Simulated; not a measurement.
# Charge states of N_O in ZrO₂

N on an O site (N_O) in ZrO₂ (P2₁/c), in a supercell of 96 atoms, by r²SCAN. Formation energies are given with chemical potentials of the pure elements. For O that is the O-rich limit. Other conditions shift all charge states alike, by an amount that depends on the compounds of N too. The solid line is the lowest formation energy, dotted lines continue each charge state, and the slope is the charge.

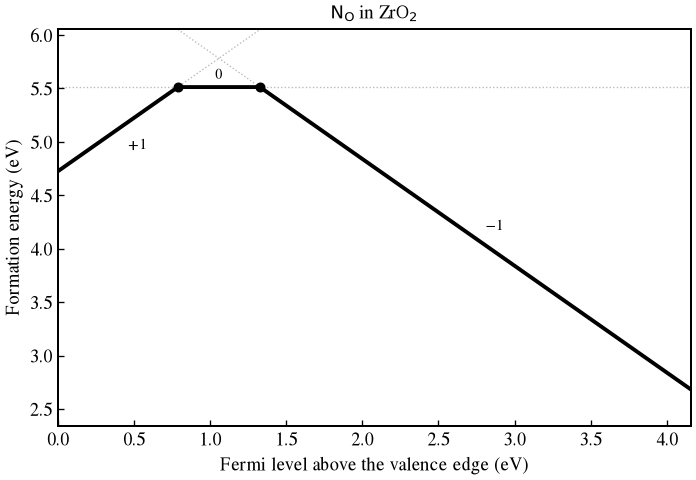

As the Fermi level rises through the gap, the lowest state goes +1 → 0 → −1. The transition levels are ε(+1/0) = 0.79 eV and ε(0/−1) = 1.33 eV above the valence edge.

Charge states from +1 to −1 were run. The corrections for finite cell size reach 0.08 eV. The gap is 4.16 eV in r²SCAN, as a rule still less than the measured one. N is taken from the pure element. If one of its compounds is more stable under these conditions, the defect costs more, by the same amount in every charge state.

Unless a measurement is named, the values are calculated.

Wall times in the study that this comes from, which may hold more runs than are used here, all on 8 threads of Arm Neoverse V2, shared host:

| run | level | formula | atoms | charge | k-mesh | cutoff | runs | wall time |
| --- | --- | --- | --- | --- | --- | --- | --- | --- |
| relaxation of atoms | r2SCAN | Zr32NO63 | 96 | -1 | 1×1×1 | 500 eV | 1 | 2.5 min |
| relaxation of atoms | r2SCAN, spin-polarised | Zr32NO63 | 96 | 0 | 1×1×1 | 500 eV | 1 | 6.4 min |
| relaxation of atoms | r2SCAN | Zr32NO63 | 96 | +1 | 1×1×1 | 500 eV | 1 | 4 min |
| relaxation of atoms | r2SCAN, spin-polarised | Zr32NO63 | 96 | +1 | 1×1×1 | 500 eV | 1 | 8.4 min |
| relaxation of atoms and bands | r2SCAN | ZrO2 | 12 | 0 | 2×2×2 | 500 eV | 1 | 31 s |
| SCF, from a saved state | r2SCAN | Zr32NO63 | 96 | -1 | 2×2×2 | 500 eV | 1 | 2.2 min |
| SCF, from a saved state | r2SCAN, spin-polarised | Zr32NO63 | 96 | 0 | 2×2×2 | 500 eV | 3 | 5.9 to 6.1 min each |
| SCF and fields at the nuclei, from a saved state | r2SCAN, spin-polarised | Zr32NO63 | 96 | 0 | 2×2×2 | 500 eV | 1 | 4.5 min |
| SCF, from a saved state | r2SCAN | Zr32NO63 | 96 | +1 | 2×2×2 | 500 eV | 1 | 2.5 min |
| SCF and fields at the nuclei, from a saved state | r2SCAN, spin-polarised | Zr32NO63 | 96 | +1 | 2×2×2 | 500 eV | 1 | 4.9 min |
| SCF and bands | r2SCAN | ZrO2 | 12 | 0 | 4×4×4 | 500 eV | 1 | 19 s |
| place-levels (post-processing) | r2SCAN | Zr32NO63 | 96 | 0 | – | – | 1 | 0.48 s |

Each time is that of one step. Some steps read the files of earlier runs, which need not all be listed here.
